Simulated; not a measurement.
# Infrared spectrum of AgI from first principles

AgI, cubic, space group Fm3̄m (No. 225), with a = 5.899 Å. The modes were computed with LDA by linear response on a 3 × 3 × 3 mesh of wavevectors, at the computed lattice constants. Each line is drawn with a width of 4 cm⁻¹, chosen for the plot; the lines are those of transverse modes, and the longitudinal ones of polar modes lie higher.

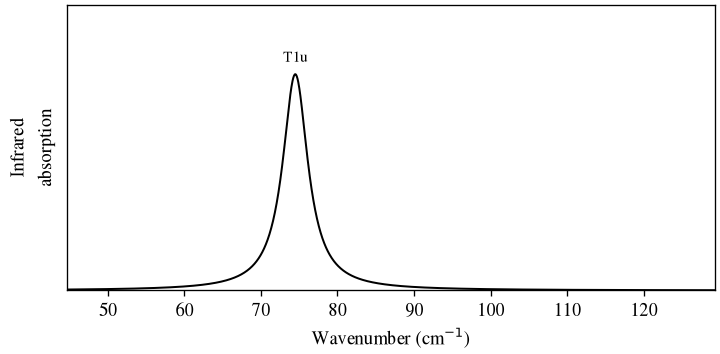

With two atoms in the primitive cell there are 3 optical modes. The two transverse ones lie at 74.5 cm⁻¹; the longitudinal one is lifted by its electric field.

The structure is taken as given: this run doesn't tell whether it is the form that the compound takes at room conditions.

Run time: 4.6 min on 2 threads of Intel Xeon Platinum 8488C (Sapphire Rapids), shared host (DFPT phonons, LDA, AgI, 2 atoms, k-mesh 12×12×12, cutoff 420 eV, q-mesh 3×3×3).
